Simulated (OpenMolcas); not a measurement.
**A workflow on SiH3Cl (chlorosilane)**

Wanted: a single-point energy (HF/ANO-S-VDZP), then the excited states (CIS(14,41)/ANO-S-VDZP) of SiH3Cl (chlorosilane). 

The calculation is run with OpenMolcas 26.06.

**The experiment to reproduce.**

From NIST CCCBDB, for the gas: dipole moment 1.31 D.

How close the calculation comes is told below.

### Step 1. The system as given

SiH3Cl: 5 atoms, total charge 0, spin state singlet. As SMILES, `[SiH3]Cl`. Geometry: relaxed at PBE0-D4/def2-TZVP.

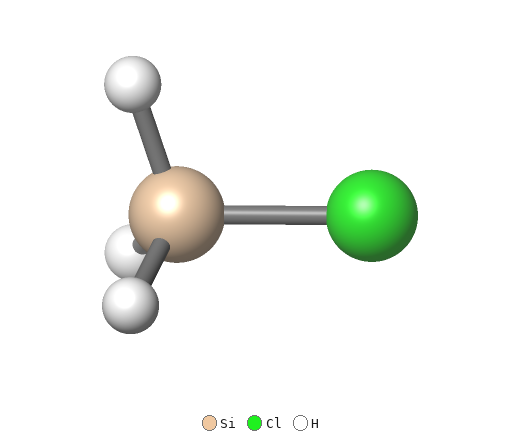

The structure, seen from a chosen angle (silicon light orange, chlorine green, hydrogen white).

### Step 2. The energy at HF/ANO-S-VDZP (run 1)

The input, step1.inp:

```
* ClH3Si Hartree-Fock
>>> EXPORT MOLCAS_PRINT=2

&GATEWAY
 XBAS
 Si.ANO-S-VDZP
 Cl.ANO-S-VDZP
 H.ANO-S-VDZP
 End of Basis
 ZMAT
 Si1
 Cl2 1 2.053528
 H3 1 1.480811 2 108.52006
 H4 1 1.480713 3 110.40053 2 118.82183
 H5 1 1.480741 4 110.40279 3 -122.35535
 End of ZMAT

&SEWARD

&SCF
 PRORBITALS
 0
```

Started as:

```bash
export MOLCAS_MEM=1860
pymolcas step1.inp > step1.log
```

Log:

```text
--- Start Module: gateway ---
[...]
--- Stop Module: gateway /rc=_RC_ALL_IS_WELL_ ---
--- Start Module: seward ---
[...]
      Basis functions           51
--- Stop Module: seward /rc=_RC_ALL_IS_WELL_ ---
[...]
--- Start Module: scf ---
[...]
       Convergence after   9 Iterations
[...]
::    Total SCF energy                               -750.2396228657
[...]
      Total spin, S                                     0.0000000000
[...]
      Total electronic charge=   34.000000
      Total            charge=   -0.000000
[...]
      Dipole Moment (debye):
      Origin of the operator (angstrom)=    0.0000    0.0000    1.0670
                   X= -2.2725E-04               Y=  3.2675E-06               Z= -1.5804E+00           Total=  1.5804E+00
      Quadrupole Moment (debye*angstrom):
[...]
--- Stop Module: scf /rc=_RC_ALL_IS_WELL_ ---
[...]
```

It took 2.4 s on 1 thread of Arm Neoverse V2, shared host; peak memory 0.38 GiB.

### Step 3. The vertical excitations at CIS(14,41)/ANO-S-VDZP (run 2)

The input, step2.input:

```
* ClH3Si CI singles
>>> EXPORT MOLCAS_PRINT=2

&GATEWAY
 XBAS
 Si.ANO-S-VDZP
 Cl.ANO-S-VDZP
 H.ANO-S-VDZP
 End of Basis
 ZMAT
 Si1
 Cl2 1 2.053528
 H3 1 1.480811 2 108.52006
 H4 1 1.480713 3 110.40053 2 118.82183
 H5 1 1.480741 4 110.40279 3 -122.35535
 End of ZMAT

&SEWARD

&RASSCF
 FileOrb = $CurrDir/step1.ScfOrb
 Spin = 1
 Nactel = 14 1 1
 Inactive = 10
 Ras1 = 7
 Ras2 = 0
 Ras3 = 34
 CIRoot = 5 5 1
 OrbListing = Nothing
 OrbAppear = Compact
 CIOnly
```

Started as:

```bash
export MOLCAS_MEM=1860
pymolcas step2.input > step2.log
```

Log (excerpt; [...] marks lines left out):

```text
--- Start Module: gateway ---
[...]
--- Start Module: seward ---
[...]
      Basis functions           51
[...]
      Number of active orbitals                 41
[...]
      Spin quantum number                      0.0
[...]
      Active orbitals                           41
[...]
      Number of CSFs                           239
[...]
      Number of root(s) required                 5
[...]
      Natural orbitals and occupation numbers for root  1
      sym 1:   2.000000   2.000000   2.000000   2.000000   2.000000   2.000000   2.000000  -0.000000  -0.000000  -0.000000
              -0.000000  -0.000000  -0.000000  -0.000000   0.000000  -0.000000  -0.000000  -0.000000  -0.000000  -0.000000
              -0.000000  -0.000000  -0.000000  -0.000000  -0.000000   0.000000  -0.000000  -0.000000  -0.000000   0.000000
              -0.000000  -0.000000  -0.000000  -0.000000  -0.000000  -0.000000  -0.000000   0.000000   0.000000   0.000000
[...]
      Natural orbitals and occupation numbers for root  2
      sym 1:   1.999960   1.999615   1.994544   1.999271   1.979980   1.998324   1.028306   0.971694   0.000000  -0.000000
              -0.000000   0.005456  -0.000000   0.000000   0.020020   0.001676  -0.000000   0.000000  -0.000000   0.000385
               0.000000  -0.000000   0.000729  -0.000000  -0.000000   0.000000  -0.000000   0.000040   0.000000  -0.000000
              -0.000000   0.000000   0.000000  -0.000000   0.000000   0.000000   0.000000  -0.000000  -0.000000  -0.000000
[...]
      Natural orbitals and occupation numbers for root  3
      sym 1:   1.999962   1.999806   1.993569   1.980168   1.999514   1.028307   1.998674   0.971693  -0.000000  -0.000000
              -0.000000  -0.000000   0.006431  -0.000000   0.019832   0.001326   0.000000  -0.000000   0.000486  -0.000000
              -0.000000  -0.000000  -0.000000  -0.000000   0.000194  -0.000000   0.000038   0.000000  -0.000000  -0.000000
              -0.000000   0.000000  -0.000000   0.000000  -0.000000  -0.000000   0.000000  -0.000000  -0.000000  -0.000000
[...]
::    RASSCF root number  1 Total energy:   -750.23962287
::    RASSCF root number  2 Total energy:   -749.91868003
::    RASSCF root number  3 Total energy:   -749.91867347
::    RASSCF root number  4 Total energy:   -749.86193047
::    RASSCF root number  5 Total energy:   -749.85901220
[...]
      Total electronic charge=   34.000000
      Total            charge=   -0.000000
[...]
```

Wall time 4.2 s (1 thread of Arm Neoverse V2, shared host); peak memory 0.38 GiB.

The roots found:

| excited state | energy (eV) |
| --- | --- |
| 1 | 8.733 |
| 2 | 8.733 |
| 3 | 10.278 |
| 4 | 10.357 |

### Step 4. Results

| quantity | value |
| --- | --- |
| run 1, HF/ANO-S-VDZP: total energy | -750.23962 Eh |
| run 1, HF/ANO-S-VDZP: dipole moment | 1.58 D |
| run 1, HF/ANO-S-VDZP: HOMO energy | -12.35 eV |
| run 1, HF/ANO-S-VDZP: LUMO energy | 2.36 eV |
| run 1, HF/ANO-S-VDZP: HOMO–LUMO gap | 14.71 eV |
| run 2, CIS(14,41)/ANO-S-VDZP: ground-state or mean-field energy | -750.23962 Eh |
| run 2, CIS(14,41)/ANO-S-VDZP: dipole moment (CI density) | 1.58 D |
| run 2, CIS(14,41)/ANO-S-VDZP: lowest excitation energy within this active space | 8.73 eV |

**Reading.** Mulliken charges (run 1, HF/ANO-S-VDZP) run from -0.28 on Cl2 to +0.43 on Si1; they depend strongly on the basis. The basis has no diffuse functions, so Rydberg states are missing or pushed up, and the true lowest state may lie lower. Mulliken charges (run 2, CIS(14,41)/ANO-S-VDZP) run from -0.28 on Cl2 to +0.43 on Si1. At CIS(14,41)/ANO-S-VDZP: Experiment gives 1.31 D for the dipole moment (NIST CCCBDB), so the computed value is 0.27 D (21 %) too high.
